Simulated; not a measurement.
# Cd_Al in AlN (F-43m), charge 0, part 2 of 2

One charge state (0) of a substitutional impurity in AlN (F-43m), run in a cell of 54 host atoms with 1 Al taken out and 1 Cd put in.

Plane-wave PAW DFT, r2SCAN; relaxation and single points of a defect supercell.

So far: Set-up; Relaxation, r2SCAN.

## (2) Relaxation, r2SCAN (continued)

Level of this step: plane-wave PAW DFT, r2SCAN; relaxation of all atoms of a defect supercell; PAW set soft_1.

Relaxation path:

```csv
step,energy less that of the first step (eV),largest force component (eV/Å)
1,0.0000,4.2795
2,-3.0442,1.5027
3,-3.5982,1.5807
4,-3.8243,0.2490
5,-3.8429,0.0362
6,-3.8438,0.0131
7,-3.8438,0.0072
8,-3.8438,0.0036
```

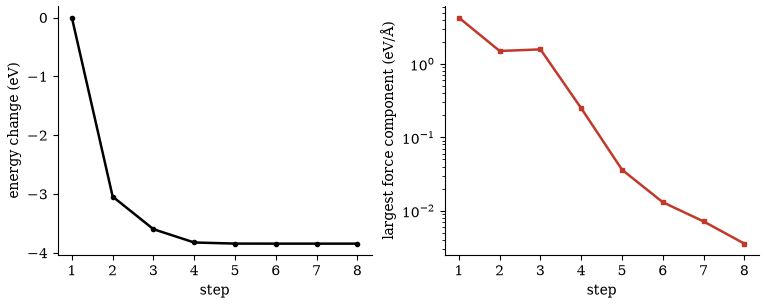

Energy and largest force along the relaxation.

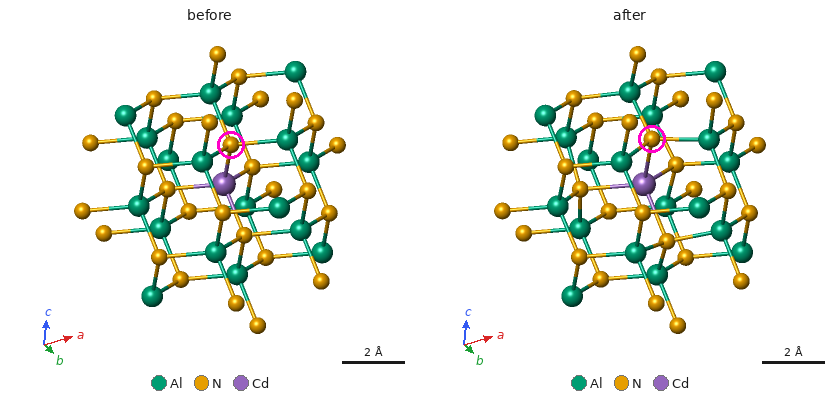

Before and after: the atoms that start within 5 Å of the centre. N30, which moves most, is ringed if it is among them.

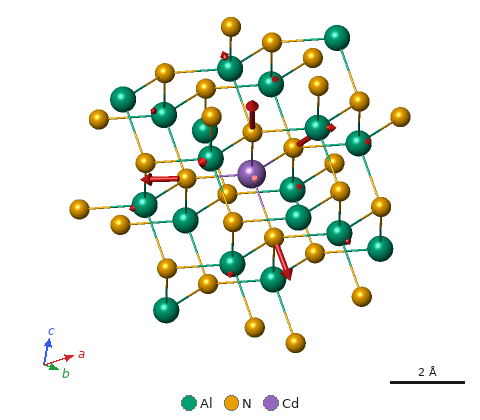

Displacements in the relaxation from the typed sites near the centre, exaggerated, the mean shift taken out; the longest in the cell stands for 0.28 Å.

The atoms that moved most (Å, from the sites as typed, ahead of the random displacement, the mean shift of all atoms taken out):

```csv
atom,dx,dy,dz,length
N30,-0.166,0.154,-0.165,0.280
N36,0.139,0.145,0.139,0.244
N34,-0.150,-0.130,0.130,0.238
N18,0.130,-0.130,-0.150,0.237
Al29,-0.041,-0.029,-0.041,0.065
Al47,-0.033,0.028,0.032,0.054
Al25,0.032,0.028,-0.033,0.054
Al33,-0.023,-0.025,0.002,0.035
```

The largest force component ends at 0.0036 eV/Å, within the tolerance of 0.02 eV/Å. The energy fell by 3.84 eV, counted from the randomly displaced start.

Neighbours of Cd35 at the end:

```csv
atom,distance (Å)
N36,2.119
N18,2.126
N34,2.126
N30,2.195
Al23,3.084
Al21,3.089
Al5,3.089
Al53,3.106
Al31,3.106
Al13,3.122
Al51,3.123
Al17,3.132
Al33,3.132
Al25,3.149
Al47,3.149
```

## (3) Levels and charges at this geometry

The relaxed structure is kept and the sampling changed to a 2×2×2 shifted mesh. This run also reports how far each state near the gap is spread, and the spin density at the nuclei.

The sampling is now a 2×2×2 shifted mesh.

q0_M1.point/input.yaml reads:

```yaml
crystal:
  checkpoint: "../q0_M1.relax.run"
  host: checkpoint
basis:
  ecutwfc: 500
  xc_grid: 2
hamiltonian:
  xc: r2scan
  pseudopotentials: { kind: paw, paw: { folder: soft_1 } }
kpoints:
  mp_grid: { grid: [2, 2, 2], shift: [0.5, 0.5, 0.5] }
magnetization:
  spin_polarized: true
  initial_magnetization: 1
  spin_locking: { lock_magnetization: hard }
scf:
  occupations: { method: fermi_dirac, width: 0.01 }
  max_iter: 100
output:
  forces: true
  eigenvalues: true
  charged_corrections:
    epsilon: 4.64
    static_epsilon: 8.51
    defect_position: [0.333333, 0.666667, 0.666667]
  eigenstates: { localisation: true }
  populations: true
  efg: {}
  band_densities: [{ bands: [v1, v1] }, { bands: [c1, c1] }]
  write_density: true
  write_potential: true
  volumetric_format: npy
  elf: true
checkpoint:
  read: "../q0_M1.relax.run"
  write: "../q0_M1.point.run"
  compress: false
  write_wavefunctions: false
  write_every: 100000
```

Run with:

```
dft run input.yaml --threads 4 --pin off --max-ram 7536MiB --backend cpu --events-out ev --progress --plain --runs-dir out
```

Numbers of over 12 decimals in the logs are rounded to 6 here.

The log of the run:

```text
[...]
crystal.checkpoint: the structure is that of <dir>, a `relax` run, at its step 8: its result, under r2scan at a charge of 0 e; 54 atoms read, 0 with a starting moment; crystal.structure_sha256 for this input is
Cd: output.efg is read without spin–orbit coupling, which moves field gradients at and beside such atoms by some per cent and up to a factor of two; PAW files take it under magnetization.noncollinear and magnetization.spin_orbit
[...]
Crystal: 54 atoms, lattice volume = 563.102 Å³
Basis set: ecut = 500 eV, 14331 PW (Γ), exchange–correlation on 144×144×144 points (8 copies of the dense FFT grid, shifted against one another)
Bands: 171, of which v1, the nominal top of the filled ones, is band 117 counted from 1 (116 counted from 0)
Symmetry: 1 space group operations
[...]
k-points: 4 of 8 (time reversal used)
[...]
Stability of the state it starts from, as read at its close in the collinear treatment: not read, because the mixer in use, unlike msr1, does not test its closes by its own steps (another_mixer); its run was given moments
Starting moments: Σ|m| = 1 μB on 54 of 54 sites; this step starts from the density that it was given
[...]
SCF iter  12: F=-32789.205619 eV  HF=-32789.205619 eV  |F-HF|=5.46e-9  |Δ(HF+E_count)|=   1.67e-8  Δρ=1.08e-6 (↑1.08e-6 ↓1.03e-6)  dr2=1.38e-8  dr2_τ=2.33e-10  dr2_m=2.13e-10  M=1.000 μB ∫|m|=1.140 μB  ethr=2.59e-11  ⟨swp⟩=6.4  Hψ=5924  notcnv=0
SCF 1 converged in 12 iterations: F = -32789.205619 eV  dr2 = 1.38e-8
[...]
this state was not tested for a lower state beside it, because the mixer in use, unlike msr1, does not test its closes by its own steps (another_mixer; see scf.mixing.algorithm and scf.lower_state_search)
SCF converged after 12 iterations
Magnetization: 1.0000 μB (117.0000 up, 116.0000 down)
Absolute magnetization: 1.1446 μB (∫|ρ↑−ρ↓|, with the PAW one-centre terms)
[...]
Per-site moments (μB) at R_I (Å): [(-3.732478540000522e-6, 0.779402), (4.2013088733863016e-5, 0.779866), (-6.021205828861613e-6, 0.779491), [... 51 left out ...]
Free energy (F): -32789.205619 eV
[...]
Internal energy: -32789.205188 eV  (E = F + TS)
E sigma→0 (E₀):  -32789.205404 eV
Entropy (-TS):   -0.000431 eV (-0.008 meV/atom)
Fermi energy:    7.711576 (↑ 9.482558, ↓ 7.711576) eV
[...]
--- Forces (eV/Å), atoms counted from 1 ---
  atom   1  Al     0.06639601     0.02338093     0.07121074
  atom   2  N     -0.04580970    -0.03671254    -0.07099214
  [... 2 atoms left out ...]
  atom   5  Al     0.12607801    -0.06690690     0.03348541
  [... 12 atoms left out ...]
  atom  18  N      0.05401003    -0.17530910     0.08283405
  [... 2 atoms left out ...]
  atom  21  Al     0.01879670    -0.06389283     0.12575618
  [... 1 atom left out ...]
  atom  23  Al     0.08010763     0.01098205     0.08223439
  [... 6 atoms left out ...]
  atom  30  N      0.18583731    -0.11130073     0.18025813
  atom  31  Al    -0.00425383     0.10014528    -0.03525743
  [... 2 atoms left out ...]
  atom  34  N      0.09010531    -0.17485819     0.05287689
  atom  35  Cd    -0.17031099     0.29188276    -0.16493528
  atom  36  N     -0.10390072    -0.12183402    -0.10416149
  [... 16 atoms left out ...]
  atom  53  Al    -0.03554115     0.09821267    -0.00402475
  [... 1 atom left out ...]
  max |Σ_I F_I| component: 6.31e-3 eV/Å
--- PAW observables at the nuclei: V_zz in 10²¹ V/m², potentials from the cell's mean, atoms counted from 1 ---
  [... 8 lines on atoms farther from the defect left out ...]
  atom   5  Al V_zz =    -0.889077   η = 0.3436   by run symmetry: allowed
            electrostatic potential = -1231.315158 V   contact ρ = 10108.339487 e/Å³   contact ρ_s (e/Å³): all electrons -0.068468, valence -0.069385
  [... 24 lines on atoms farther from the defect left out ...]
  atom  18  N  V_zz =    +3.353624   η = 0.1604   by run symmetry: allowed
[...]
atom  21  Al V_zz =    -0.888263   η = 0.3736   by run symmetry: allowed
[...]
atom  23  Al V_zz =    -1.008325   η = 0.3158   by run symmetry: allowed
[...]
atom  30  N  V_zz =    +6.144322   η = 0.0913   by run symmetry: allowed
[...]
atom  31  Al V_zz =    -0.998011   η = 0.6128   by run symmetry: allowed
[...]
atom  34  N  V_zz =    +3.367754   η = 0.1610   by run symmetry: allowed
[...]
atom  35  Cd V_zz =   +11.878264   η = 0.6948   by run symmetry: allowed
[...]
atom  36  N  V_zz =    +1.094588   η = 0.1393   by run symmetry: allowed
[...]
atom  53  Al V_zz =    -0.997352   η = 0.6146   by run symmetry: allowed
[...]
--- Band table (eV; the first three rows and the last of 8) ---
[...]
[... further k-points left out ...]
--- Löwdin populations: 54 sites ---
  site symbol       q [e]    m [muB]
     0     Al      1.8890    -0.0001
     1      N      6.0454     0.0001
  [... 2 atoms left out ...]
     4     Al      1.9191    -0.0084
  [... 12 atoms left out ...]
    17      N      6.0771     0.1832
  [... 2 atoms left out ...]
    20     Al      1.9192    -0.0084
  [... 1 atom left out ...]
    22     Al      1.9178    -0.0010
  [... 6 atoms left out ...]
    29      N      5.9764     0.3974
    30     Al      1.9118    -0.0013
  [... 2 atoms left out ...]
    33      N      6.0765     0.1843
    34     Cd     18.4321     0.0232
    35      N      6.1349     0.0320
  [... 16 atoms left out ...]
    52     Al      1.9118    -0.0013
  [... 1 atom left out ...]
  spilling = 0.007955 (of n_electrons = 233.000000)
--- Band densities, each state counted as filled ---
  window                                       electrons  max residual (eV)  cut levels
  bands: [v1, v1]                    1.000000 + 1.000000             2.0e-4           0
  bands: [c1, c1]                    1.000000 + 1.000000             1.6e-4           0
```

The job ended after 2.2 min (4 threads of Arm Neoverse V1, shared host; peak memory 3.1 GiB; 8.4 min of CPU time).

Reading the cycles: dr2 is the Hartree energy of the density residual (eV), the measure of convergence; HF is the Harris–Foulkes estimate of the energy, which meets the free energy F at convergence.

Under r2SCAN at a 2×2×2 shifted mesh the largest force component on this structure is 0.32 eV/Å, so it isn't at rest in these settings.

From eigenstates.tsv, first k-point; energies on the run's zero. The participation number counts the atoms that a state is spread over, of 54; bands count from 0.

```csv
spin,band,energy (eV),occupation,participation,largest share on,share
down,109,6.683,1.00,27.1,N50,0.08
down,110,6.748,1.00,28.0,N36,0.08
down,111,6.749,1.00,27.8,N36,0.08
down,112,6.898,1.00,27.4,N38,0.06
down,113,6.903,1.00,27.2,N38,0.05
down,114,7.423,1.00,5.5,N36,0.38
down,115,7.753,0.02,6.4,N18,0.26
down,116,7.977,0.00,5.3,N30,0.39
down,117,12.097,0.00,47.4,Cd35,0.05
down,118,12.265,0.00,48.6,Al27,0.03
down,119,12.281,0.00,48.1,Al9,0.03
up,111,6.714,1.00,28.5,N36,0.08
up,112,6.863,1.00,26.3,N38,0.06
up,113,6.874,1.00,26.7,N38,0.06
up,114,7.217,1.00,8.5,N30,0.27
up,115,7.337,1.00,7.5,N36,0.29
up,116,7.389,1.00,7.5,N34,0.23
up,117,12.051,0.00,42.6,Cd35,0.07
up,118,12.245,0.00,49.1,N10,0.03
up,119,12.277,0.00,48.1,Al9,0.03
up,120,12.292,0.00,48.2,Al15,0.04
up,121,13.014,0.00,47.8,Al29,0.03
```

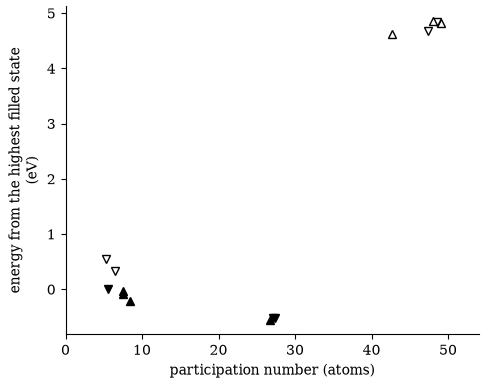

States next to the filling edge at the first k-point: energy against spread. Filled marks are occupied, open marks empty; triangles up and down are the spins.

Löwdin populations of the atoms near the centre, and their excess over far atoms of the same element, which can also hold differences between inequivalent host sites (the log counts sites from 0):

```csv
atom,distance from the centre (Å),electrons,excess
Cd35,0.03,18.432,-
N18,2.13,6.077,0.030
N34,2.13,6.076,0.029
N36,2.14,6.135,0.088
N30,2.17,5.976,-0.071
Al5,3.11,1.919,0.034
Al21,3.11,1.919,0.034
Al23,3.11,1.918,0.032
```

The largest moments in the atoms' spheres: N30 0.27, N34 0.13, N18 0.12, N20 0.06, N42 0.06, Cd35 0.05 μB.

Contact couplings A = (2/3) μ0 ge μB gN μN ρs / (2S h), for each element's most abundant magnetic isotope:

```csv
atom,isotope,distance from the centre (Å),contact spin density (e/Å³),A (MHz)
Cd35,111Cd,0.03,-2.77,390.2
Al25,27Al,3.13,-0.116,-20.0
Al47,27Al,3.13,-0.116,-20.0
N30,14N,2.17,0.352,16.9
Al29,27Al,3.15,-0.0873,-15.1
Al21,27Al,3.11,-0.0688,-11.9
Al5,27Al,3.11,-0.0685,-11.8
Al51,27Al,3.13,-0.0518,-8.9
Al13,27Al,3.12,-0.0515,-8.9
Al33,27Al,3.13,-0.0422,-7.3
```

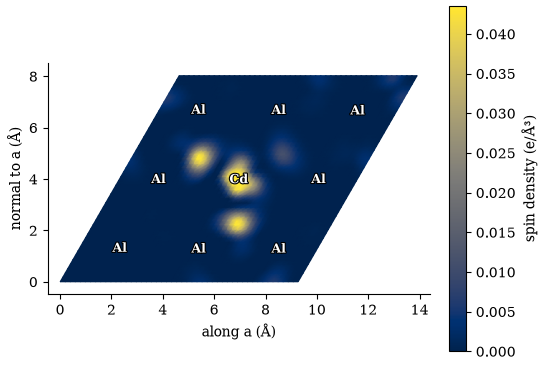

Spin density in the ac plane at fractional y = 0.667, through the centre, with atoms of Al and Cd within 0.45 Å of it.

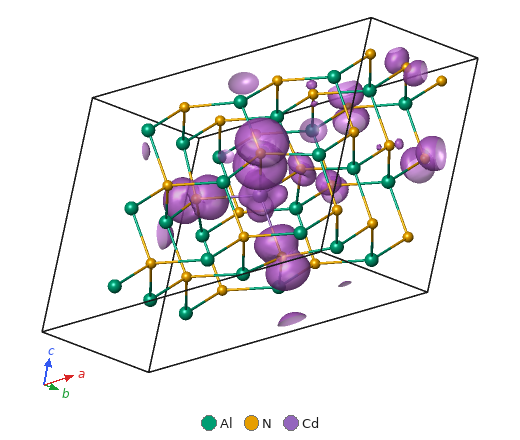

Surface of spin density = 0.016 e/Å³, which holds about 70 % of the integral of its size.

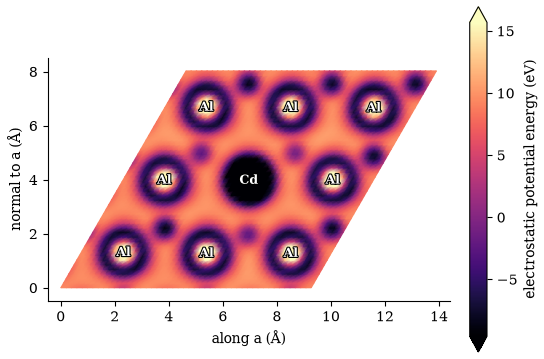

Electrostatic potential energy in the ac plane at fractional y = 0.667, through the centre, with atoms of Al and Cd within 0.45 Å of it. With pseudopotentials it is smooth inside the atoms' cores, unlike the true potential.

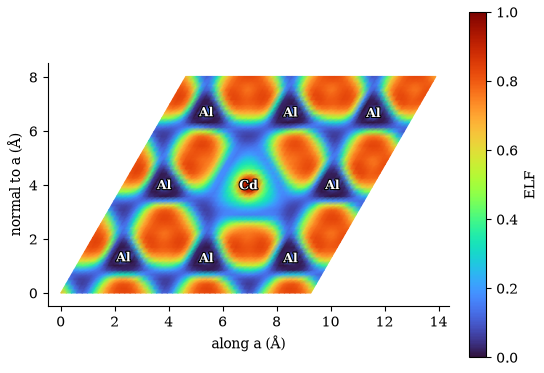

ELF in the ac plane at fractional y = 0.667, through the centre, with atoms of Al and Cd within 0.45 Å of it. It is the smooth field of the valence electrons, not physical close to the nuclei.

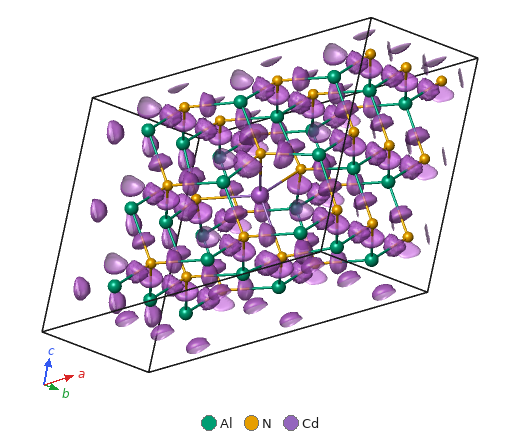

Surface of ELF = 0.85.

From the caveats of place-levels on the r2SCAN run of this state at a 2×2×2 shifted mesh, each cut to its opening words:

- charge 0 (1 μB): its alignment with the host at atomic sites is doubtful: the mean over the far sites moves by +0.1082 eV from their farther parts to their nearer, more than [...]
- charge 0 (1 μB): flagged: stability check not made

## (4) Results

```yaml
charge: 0
total_moment: 1.00 μB, locked in the input
energy_gained_in_the_first_finished_relaxation_of_this_state_as_set_up: 3.84 eV, from the randomly displaced start
largest_displacement_from_the_ideal_sites: 0.28 Å
neighbours_of_cd35: N 2.12, N 2.13, N 2.13, N 2.20, Al 3.08, Al 3.09, Al 3.09, Al 3.11, Al 3.11, Al 3.12, Al 3.12, Al 3.13, Al 3.13 Å
move_of_cd35_off_its_site: 0.02 Å
states_at_the_filling_edge: highest filled above lowest empty
largest_moment_in_an_atom_s_sphere: 0.27 μB on N30
```

At charge 0 the cell relaxes by 3.84 eV from its start (a figure that depends in part on that start) in its first finished relaxation; after the last one (r2SCAN) atoms stand up to 0.28 Å from the ideal sites. place-levels (r2SCAN) holds charge 0 at 1 μB, and puts (+1/0) at 0.30 eV and (0/−1) at 0.98 eV above the valence top, with a gap of 3.92 eV. The energy fell by 3.844 eV from the randomly displaced start; against the sites as typed, N30 ends farthest off, by 0.28 Å, once the mean shift is taken out. Under r2SCAN at a 2×2×2 shifted mesh, the highest filled level lies above the lowest empty one, over k-points or spin channels, under a smearing of 0.01 eV. What this leaves open: r2SCAN makes the gap too small and tends to spread out bound carriers; spin–orbit coupling, which can matter with heavy atoms, is left out; force components of up to 0.32 eV/Å remain in a run at the final settings.

[Logs are printed without paths, hosts, clocks, repeated set-up lines and the standing remarks that a program may print on its own settings, such as how far it seeks lower states.]

[Hosts, paths, dates, database ids (printed as entryN), source tags and the programs' standing remarks are cut or masked in the printed files.]

[A defect's name tells the site on which it was built; relaxed atoms can leave that site.]

[For some hosts the program warned that the k-mesh of the response run may be too coarse for force constants and the static dielectric constant; such warnings are not shown here.]
